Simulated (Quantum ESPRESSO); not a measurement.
# The (110) face of bcc Rb (4-atom slab): surface electronic structure, part 7 of 9

How far below the vacuum do the levels of the (110) face of bcc Rb (4-atom slab) lie, and where along the normal do they sit?

Quantum ESPRESSO 7.5; DFT, PBEsol, plane waves, ultrasoft GBRV pseudopotentials, scalar-relativistic (the session's first sound run).

So far, work function, upper face (eV): step 7 (planar potential and vacuum level) 2.28.

## Step 9: Bands by layer

The bands are solved at chosen points on the fixed potential, and their plane-wave coefficients give each state's share by layer.

The input, bands.in:

```
&control
  calculation = 'bands'
  prefix = 'pes'
  outdir = './tmp'
  pseudo_dir = './pp'
  verbosity = 'high'
/
&system
  ibrav = 0
  nat = 4
  ntyp = 1
  ecutwfc = 40.0
  ecutrho = 200.0
  occupations = 'smearing'
  nbnd = 36
  smearing = 'fd'
  degauss = 0.00367
/
&electrons
  conv_thr = 4e-09
  mixing_beta = 0.3
  electron_maxstep = 120
  mixing_mode = 'local-TF'
  diago_full_acc = .true.
/
ATOMIC_SPECIES
Rb 85.4678 rb_pbesol_v1.uspp.F.UPF
CELL_PARAMETERS angstrom
 4.854072150 0.000000000 0.000000000
 -6.472094580 4.576462910 0.000000000
 0.000000000 0.000000000 27.889998680
ATOMIC_POSITIONS crystal
Rb 0.000000000 0.000000000 0.713158850
Rb -0.000000200 0.500000000 0.571052950
Rb 0.000000000 0.000000000 0.428947070
Rb -0.000000200 0.500000000 0.286841160
K_POINTS crystal
40
 0.50000000 0.00000000 0.00000000 1
 0.45833333 0.00000000 0.00000000 1
 0.41666667 0.00000000 0.00000000 1
 0.37500000 0.00000000 0.00000000 1
 0.33333333 0.00000000 0.00000000 1
 0.29166667 0.00000000 0.00000000 1
 ! [... 32 more points ...]
 0.05000000 0.05000000 0.00000000 1
 0.02500000 0.02500000 0.00000000 1
```

Run with:

```console
> OMP_NUM_THREADS=1 mpirun -n 8 pw.x -nk 8 -in bands.in > bands.out
```

What it wrote:

```text
[banner, memory and clock lines left out]
Program PWSCF v.7.5 starts

          URL

     Atomic positions and unit cell read from directory:
     ./tmp/pes.save/

     Message from routine setup:
     using ibrav=0 with symmetry is DISCOURAGED, use correct ibrav instead

     G-vector sticks info

     bravais-lattice index     =            0
     lattice parameter (alat)  =       9.1729  a.u.
     unit-cell volume          =    4181.0106 (a.u.)^3
     number of atoms/cell      =            4
     number of atomic types    =            1
     number of electrons       =        36.00
     number of Kohn-Sham states=           36
     kinetic-energy cutoff     =      40.0000  Ry
     charge density cutoff     =     200.0000  Ry
     Exchange-correlation= SLA  PW   PSX  PSC
                           (   1   4  10   8   0   0   0)

     celldm(1)=   9.172867  celldm(2)=   0.000000  celldm(3)=   0.000000
     celldm(4)=   0.000000  celldm(5)=   0.000000  celldm(6)=   0.000000

     crystal axes: (cart. coord. in units of alat)
               a(1) = (   1.000000   0.000000   0.000000 )
               a(2) = (  -1.333333   0.942809   0.000000 )
               a(3) = (   0.000000   0.000000   5.745691 )

     reciprocal axes: (cart. coord. in units 2 pi/alat)
               b(1) = (  1.000000  1.414213 -0.000000 )
               b(2) = (  0.000000  1.060660  0.000000 )
               b(3) = (  0.000000 -0.000000  0.174043 )

     PseudoPot. # 1 for Rb read from file:
     ./pp/rb_pbesol_v1.uspp.F.UPF
     Pseudo is Ultrasoft + core correction, Zval =  9.0
     Generated by new atomic code, or converted to UPF format
     Using radial grid of  881 points,  6 beta functions with:
                l(1) =   0
                l(2) =   0
                l(3) =   1
                l(4) =   1
                l(5) =   2
                l(6) =   2
     Q(r) pseudized with  8 coefficients,  rinner =    1.900   1.900   1.900
                                                       1.900   1.900

     atomic species   valence    mass     pseudopotential
     Rb                9.00    85.46780     Rb( 1.00)

      4 Sym. Ops., with inversion, found ( 2 have fractional translation)

                                    s                        frac. trans.

      isym =  1     identity

 cryst.   s( 1) = (     1          0          0      )
                  (     0          1          0      )
                  (     0          0          1      )

 cart.    s( 1) = (  1.0000000  0.0000000  0.0000000 )
                  (  0.0000000  1.0000000  0.0000000 )
                  (  0.0000000  0.0000000  1.0000000 )

      isym =  2     180 deg rotation - cart. axis [0,0,1]

 cryst.   s( 2) = (    -1          0          0      )
                  (     0         -1          0      )
                  (     0          0          1      )

 cart.    s( 2) = ( -1.0000000 -0.0000000  0.0000000 )
                  (  0.0000000 -1.0000000  0.0000000 )
                  (  0.0000000  0.0000000  1.0000000 )

      isym =  3     inversion

 cryst.   s( 3) = (    -1          0          0      )    f =(  0.0000002 )
                  (     0         -1          0      )       ( -0.5000000 )
                  (     0          0         -1      )       ( -0.0000000 )

 cart.    s( 3) = ( -1.0000000 -0.0000000  0.0000000 )    f =(  0.6666667 )
                  (  0.0000000 -1.0000000  0.0000000 )       ( -0.4714045 )
                  (  0.0000000  0.0000000 -1.0000000 )       ( -0.0000001 )

      isym =  4     inv. 180 deg rotation - cart. axis [0,0,1]

 cryst.   s( 4) = (     1          0          0      )    f =( -0.0000002 )
                  (     0          1          0      )       (  0.5000000 )
                  (     0          0         -1      )       ( -0.0000000 )

 cart.    s( 4) = (  1.0000000  0.0000000  0.0000000 )    f =( -0.6666667 )
                  (  0.0000000  1.0000000  0.0000000 )       (  0.4714045 )
                  (  0.0000000  0.0000000 -1.0000000 )       ( -0.0000001 )

   Cartesian axes

     site n.     atom                  positions (alat units)
         1        Rb     tau(   1) = (   0.0000000   0.0000000   4.0975904  )
         2        Rb     tau(   2) = (  -0.6666667   0.4714045   3.2810938  )
         3        Rb     tau(   3) = (   0.0000000   0.0000000   2.4645973  )
         4        Rb     tau(   4) = (  -0.6666667   0.4714045   1.6481007  )

   Crystallographic axes

     site n.     atom                  positions (cryst. coord.)
         1        Rb     tau(   1) = (  0.0000000  0.0000000  0.7131589  )
         2        Rb     tau(   2) = ( -0.0000002  0.5000000  0.5710530  )
         3        Rb     tau(   3) = (  0.0000000  0.0000000  0.4289471  )
         4        Rb     tau(   4) = ( -0.0000002  0.5000000  0.2868412  )

     number of k points=    40  Fermi-Dirac smearing, width (Ry)=  0.0037
                       cart. coord. in units 2pi/alat
        k(    1) = (   0.5000000   0.7071066   0.0000000), wk =   0.0500000
        k(    2) = (   0.4583333   0.6481811   0.0000000), wk =   0.0500000
        k(    3) = (   0.4166667   0.5892555   0.0000000), wk =   0.0500000
        k(    4) = (   0.3750000   0.5303300   0.0000000), wk =   0.0500000
        k(    5) = (   0.3333333   0.4714044   0.0000000), wk =   0.0500000
        k(    6) = (   0.2916667   0.4124789   0.0000000), wk =   0.0500000
        k(    7) = (   0.2500000   0.3535533   0.0000000), wk =   0.0500000
        k(    8) = (   0.2083333   0.2946278   0.0000000), wk =   0.0500000
        k(    9) = (   0.1666667   0.2357022   0.0000000), wk =   0.0500000
        k(   10) = (   0.1250000   0.1767767   0.0000000), wk =   0.0500000
        k(   11) = (   0.0833333   0.1178511   0.0000000), wk =   0.0500000
        k(   12) = (   0.0416667   0.0589256   0.0000000), wk =   0.0500000
        k(   13) = (   0.0000000   0.0000000   0.0000000), wk =   0.0500000
        k(   14) = (   0.0000000   0.0662913   0.0000000), wk =   0.0500000
        k(   15) = (   0.0000000   0.1325825   0.0000000), wk =   0.0500000
        k(   16) = (   0.0000000   0.1988738   0.0000000), wk =   0.0500000
[...]
cryst. coord.
[...]
k(   33) = (   0.2000000   0.2000000   0.0000000), wk =   0.0500000
        k(   34) = (   0.1750000   0.1750000   0.0000000), wk =   0.0500000
        k(   35) = (   0.1500000   0.1500000   0.0000000), wk =   0.0500000
        k(   36) = (   0.1250000   0.1250000   0.0000000), wk =   0.0500000
        k(   37) = (   0.1000000   0.1000000   0.0000000), wk =   0.0500000
        k(   38) = (   0.0750000   0.0750000   0.0000000), wk =   0.0500000
        k(   39) = (   0.0500000   0.0500000   0.0000000), wk =   0.0500000
        k(   40) = (   0.0250000   0.0250000   0.0000000), wk =   0.0500000

     Dense  grid:   199847 G-vectors     FFT dimensions: (  45,  72, 240)

     Smooth grid:   143007 G-vectors     FFT dimensions: (  40,  64, 216)

     Dynamical RAM for                 wfc:       9.81 MB

     Dynamical RAM for     wfc (w. buffer):       9.81 MB

     Dynamical RAM for           str. fact:       3.05 MB

     Dynamical RAM for           local pot:       0.00 MB

     Dynamical RAM for          nlocal pot:      19.62 MB

     Dynamical RAM for                qrad:       1.14 MB

     Dynamical RAM for          rho,v,vnew:      26.95 MB

     Dynamical RAM for           G-vectors:      12.53 MB

     Dynamical RAM for          h,s,v(r/c):       0.24 MB

     Dynamical RAM for          <psi|beta>:       0.04 MB

     Dynamical RAM for                 psi:      19.62 MB

     Dynamical RAM for                hpsi:      19.62 MB

     Dynamical RAM for                spsi:      19.62 MB

     Dynamical RAM for      wfcinit/wfcrot:      19.65 MB

     Dynamical RAM for           addusdens:      75.09 MB

     The potential is recalculated from file :
     ./tmp/pes.save/charge-density

     negative rho (up, down):  2.731E-01 0.000E+00
     Starting wfcs are   40 randomized atomic wfcs

     Band Structure Calculation
     Davidson diagonalization with overlap

     Computing kpt #:     1  of     5 on this pool

     Computing kpt #:     2  of     5 on this pool

     Computing kpt #:     3  of     5 on this pool

     Computing kpt #:     4  of     5 on this pool

     Computing kpt #:     5  of     5 on this pool

     ethr =  1.11E-11,  avg # of iterations = 69.5

     End of band structure calculation

          k = 0.5000 0.7071 0.0000 ( 17886 PWs)   bands (ev):

   -28.7753 -28.7752 -28.5733 -28.5714 -12.9069 -12.9069 -12.8761 -12.8758
   -12.8646 -12.8645 -12.7216 -12.7062 -12.6885 -12.6739 -12.6680 -12.6355
     0.6114   0.9583   1.0847   1.1778   1.3657   1.3748   1.5139   2.0026
     2.0183   2.8563   2.9211   3.0981   3.1257   3.2272   3.4198   3.4448
     3.8022   3.9810   4.1065   4.1103

          k = 0.4583 0.6482 0.0000 ( 17856 PWs)   bands (ev):

   -28.7753 -28.7753 -28.5733 -28.5715 -12.9053 -12.9053 -12.8762 -12.8760
   -12.8651 -12.8651 -12.7199 -12.7047 -12.6890 -12.6765 -12.6654 -12.6360
     0.6563   1.0010   1.0978   1.1941   1.3887   1.3985   1.4821   2.0230
     2.0410   2.5630   2.6965   2.8937   3.2297   3.2303   3.4177   3.6392
     3.7847   3.8851   4.0987   4.2620

          k = 0.4167 0.5893 0.0000 ( 17872 PWs)   bands (ev):

   -28.7755 -28.7755 -28.5734 -28.5717 -12.9005 -12.9004 -12.8766 -12.8766
   -12.8665 -12.8664 -12.7147 -12.7003 -12.6903 -12.6808 -12.6613 -12.6376
     0.7882   1.1239   1.1379   1.2430   1.3398   1.4257   1.4565   2.0836
     2.1102   2.1910   2.2960   2.6679   2.9535   3.1053   3.4452   3.7444
     3.7626   4.0500   4.2709   4.3488

          k = 0.3750 0.5303 0.0000 ( 17872 PWs)   bands (ev):

   -28.7758 -28.7758 -28.5735 -28.5722 -12.8928 -12.8928 -12.8775 -12.8773
   -12.8679 -12.8677 -12.7064 -12.6933 -12.6916 -12.6847 -12.6571 -12.6402
     0.9960   1.0319   1.2064   1.2694   1.3042   1.3241   1.5657   1.8848
     2.0307   2.1828   2.2281   2.4860   2.5662   2.9728   3.4618   3.7089
     3.9110   4.2480   4.2963   4.3069

          k = 0.3333 0.4714 0.0000 ( 17836 PWs)   bands (ev):

[...]
3.8963   4.1183   4.1576   4.3546

          k = 0.2917 0.4125 0.0000 ( 17821 PWs)   bands (ev):

[...]
3.7354   3.7609   4.3573   4.3837

          k = 0.2500 0.3536 0.0000 ( 17811 PWs)   bands (ev):

[...]
3.6112   3.8850   4.1710   4.2678

          k = 0.2083 0.2946 0.0000 ( 17811 PWs)   bands (ev):

[...]
3.7272   4.0797   4.0804   4.2850

          k = 0.1667 0.2357 0.0000 ( 17843 PWs)   bands (ev):

[...]
3.8805   4.2512   4.3003   4.3305

          k = 0.1250 0.1768 0.0000 ( 17859 PWs)   bands (ev):

[...]
4.1328   4.2661   4.4022   4.5955

          k = 0.0833 0.1179 0.0000 ( 17855 PWs)   bands (ev):

[...]
4.3724   4.4721   4.5348   4.7353

          k = 0.0417 0.0589 0.0000 ( 17833 PWs)   bands (ev):

[...]
4.3836   4.6211   4.6270   4.6959

          k = 0.0000 0.0000 0.0000 ( 17831 PWs)   bands (ev):

[...]
4.4324   4.5182   4.6116   4.6983

          k = 0.0000 0.0663 0.0000 ( 17847 PWs)   bands (ev):

[...]
4.3806   4.5250   4.5316   4.5799

          k = 0.0000 0.1326 0.0000 ( 17863 PWs)   bands (ev):

[...]
4.3582   4.4316   4.4951   4.4956

          k = 0.0000 0.1989 0.0000 ( 17866 PWs)   bands (ev):

[...]
4.4200   4.4418   4.5187   4.5339

[...]
k = 0.2000 0.4950 0.0000 ( 17867 PWs)   bands (ev):

[...]
3.8151   3.9859   4.1040   4.4092

          k = 0.1750 0.4331 0.0000 ( 17844 PWs)   bands (ev):

[...]
3.8027   3.9415   4.3104   4.3588

          k = 0.1500 0.3712 0.0000 ( 17839 PWs)   bands (ev):

[...]
3.8367   4.0805   4.2640   4.3344

          k = 0.1250 0.3094 0.0000 ( 17826 PWs)   bands (ev):

[...]
3.9268   4.1347   4.3130   4.4135

          k = 0.1000 0.2475 0.0000 ( 17831 PWs)   bands (ev):

[...]
4.1200   4.2610   4.3479   4.5289

          k = 0.0750 0.1856 0.0000 ( 17854 PWs)   bands (ev):

[...]
4.2901   4.3711   4.4114   4.6626

          k = 0.0500 0.1237 0.0000 ( 17865 PWs)   bands (ev):

   -28.7793 -28.7793 -28.5776 -28.5753 -12.8911 -12.8907 -12.8330 -12.8328
   -12.8196 -12.8196 -12.6932 -12.6582 -12.6388 -12.6368 -12.6270 -12.6259
    -1.5029  -1.1609  -0.5957   0.0969   1.0320   1.4587   2.0147   2.6349
     2.7121   2.7365   2.8138   3.1421   3.5602   3.5700   3.6454   4.0712
     4.3706   4.5467   4.5660   4.6891

          k = 0.0250 0.0619 0.0000 ( 17852 PWs)   bands (ev):

   -28.7796 -28.7796 -28.5779 -28.5755 -12.8923 -12.8917 -12.8278 -12.8278
   -12.8162 -12.8162 -12.6948 -12.6518 -12.6404 -12.6323 -12.6231 -12.6228
    -1.6097  -1.2648  -0.6971  -0.0044   0.9814   1.3877   1.9591   2.6670
     2.7121   2.8269   2.9979   3.3291   3.5951   3.6673   3.7284   4.0770
     4.3861   4.5967   4.6100   4.6746

     XML data file, pseudopotentials, collected wavefunctions

                                        0.00s GPU  (     302 calls)
```

Run time: 3.2 min. Hardware: 8 MPI ranks of Arm Neoverse N1, shared host.

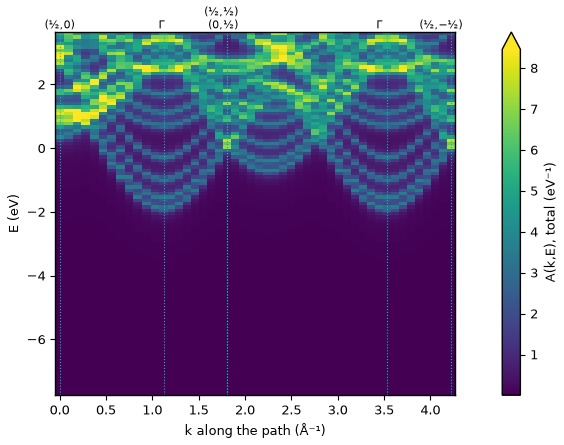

A(k,E), total over k along the path and E. Zero: Fermi level.

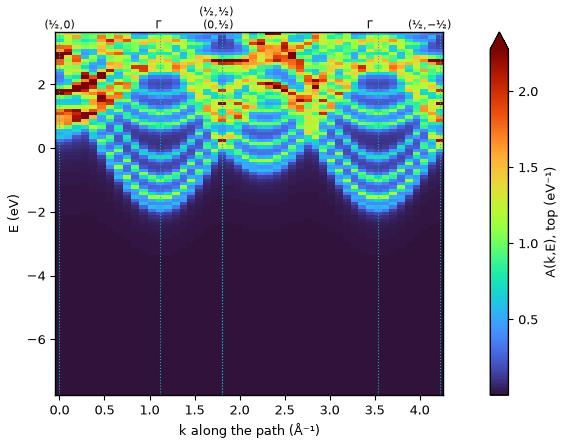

A(k,E), top over k along the path and E. Zero: Fermi level.

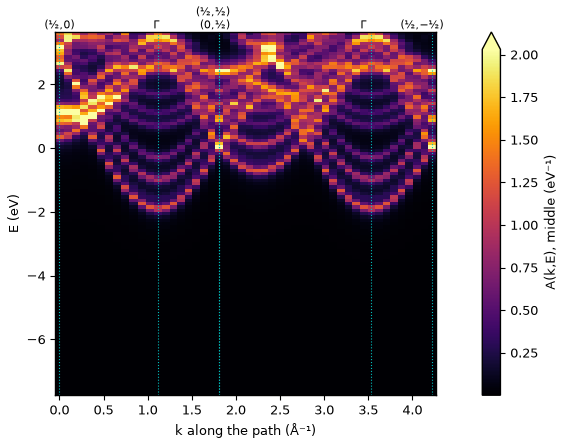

A(k,E), middle over k along the path and E. Zero: Fermi level.

Peaks of A(k,E) at the labelled points: for each region the eleven nearest the zero at most, each over 6 % of that point's highest, and the highest may be left out; weight and spread sum the levels within three half widths or 0.3 eV, so near peaks share levels. Peaks of the spectral function, the first 40 of 110 rows:

```tsv
point	weight on	E (eV)	A (1/eV)	weight near the peak	rms spread of levels (eV)
(½,0)	total	0.38	3.861	1	0
(½,0)	total	0.9	7.449	5	0.161
(½,0)	total	1.12	8.872	5	0.153
(½,0)	total	1.76	6.938	2	0.008
(½,0)	total	2.66	7.659	4	0.114
(½,0)	total	2.88	9.611	6	0.187
(½,0)	total	3.18	8.213	4	0.133
(½,0)	total	3.58	5.377	4	0.126
(½,0)	top	0.38	0.649	0.145	0
(½,0)	top	0.74	1.591	0.735	0.099
(½,0)	top	0.92	1.684	1.225	0.172
(½,0)	top	1.12	2.091	1.03	0.137
(½,0)	top	1.76	3.028	0.914	0.008
(½,0)	top	2.64	1.806	1.068	0.117
(½,0)	top	2.88	2.771	1.483	0.165
(½,0)	top	3.18	1.792	0.945	0.133
(½,0)	middle	0.36	1.305	0.369	0
(½,0)	middle	0.84	1.781	1.228	0.146
(½,0)	middle	1.12	2.866	1.501	0.157
(½,0)	middle	2.66	1.987	0.698	0.082
(½,0)	middle	3	1.675	1.084	0.116
(½,0)	middle	3.18	2.611	1.028	0.103
(½,0)	middle	3.56	1.505	0.568	0.087
Γ	total	-1.88	3.478	1	0
Γ	total	-1.54	3.558	1	0
Γ	total	-0.98	3.42	1	0
Γ	total	-0.28	3.356	1	0
Γ	total	0.72	3.517	1	0
Γ	total	1.12	3.584	1	0
Γ	total	1.7	3.546	1	0
Γ	total	2.44	6.933	3	0.107
Γ	total	2.66	5.446	4	0.166
Γ	total	2.82	5.006	2	0.086
Γ	total	3.16	5.011	3	0.116
Γ	top	-1.88	0.572	0.147	0
Γ	top	-1.54	1.15	0.338	0
Γ	top	-0.98	1.094	0.324	0
Γ	top	-0.28	0.744	0.218	0
Γ	top	0.72	1.051	0.301	0
Γ	top	1.12	1.138	0.327	0
```

States with weight above 0.08 nearest the zero at (½,0) of the zone, within the window kept, -1.9 to 3.7 eV (levels that the program groups as degenerate share a row):

```tsv
E (eV)	weight, total	weight, top	weight, middle
0.37	1.00	0.14	0.37
0.71	1.00	0.34	0.06
0.84	1.00	0.13	0.39
0.93	1.00	0.26	0.05
1.12	1.00	0.15	0.52
1.13	1.00	0.34	0.21
1.27	1.00	0.15	0.33
1.76	1.00	0.46	0.01
1.77	1.00	0.45	0.02
2.61	1.00	0.30	0.18
```

States with weight above 0.08 nearest the zero at Γ of the zone, within the window kept, -1.9 to 3.7 eV (levels that the program groups as degenerate share a row):

```tsv
E (eV)	weight, total	weight, top	weight, middle
-1.89	1.00	0.15	0.38
-1.54	1.00	0.34	0.05
-0.98	1.00	0.32	0.30
-0.28	1.00	0.22	0.21
0.72	1.00	0.30	0.15
1.12	1.00	0.33	0.13
1.70	1.00	0.18	0.14
2.40	1.00	0.12	0.05
2.46	1.00	0.19	0.21
2.65	1.00	0.18	0.33
```

States with weight above 0.08 nearest the zero at (0,½) of the zone, within the window kept, -1.9 to 3.7 eV (levels that the program groups as degenerate share a row):

```tsv
E (eV)	weight, total	weight, top	weight, middle
0.06	2.00	0.25	0.82
0.27	2.00	0.64	0.12
0.92	2.00	0.63	0.59
1.40	2.00	0.64	0.28
1.81	2.00	0.57	0.29
2.42	2.00	0.28	0.75
2.71	2.00	0.80	0.06
```

States with weight above 0.08 nearest the zero at (½,½) of the zone, within the window kept, -1.9 to 3.7 eV (levels that the program groups as degenerate share a row):

```tsv
E (eV)	weight, total	weight, top	weight, middle
0.06	2.00	0.25	0.82
0.27	2.00	0.64	0.12
0.92	2.00	0.63	0.59
1.40	2.00	0.64	0.28
1.81	2.00	0.57	0.29
2.42	2.00	0.28	0.75
2.71	2.00	0.80	0.06
```

(Continued in part 8 of 9.)

[Logs are printed without paths, hosts, clocks, repeated set-up lines and the standing remarks that a program may print on its own settings, such as how far it seeks lower states.]

[Hosts, paths, dates, database ids (printed as entryN), source tags and the programs' standing remarks are cut or masked in the printed files.]

[Maps of the electrostatic potential energy from the unnamed code leave out the sawtooth potential of an applied field or a dipole correction, so their vacuum need not be flat; work functions include it.]
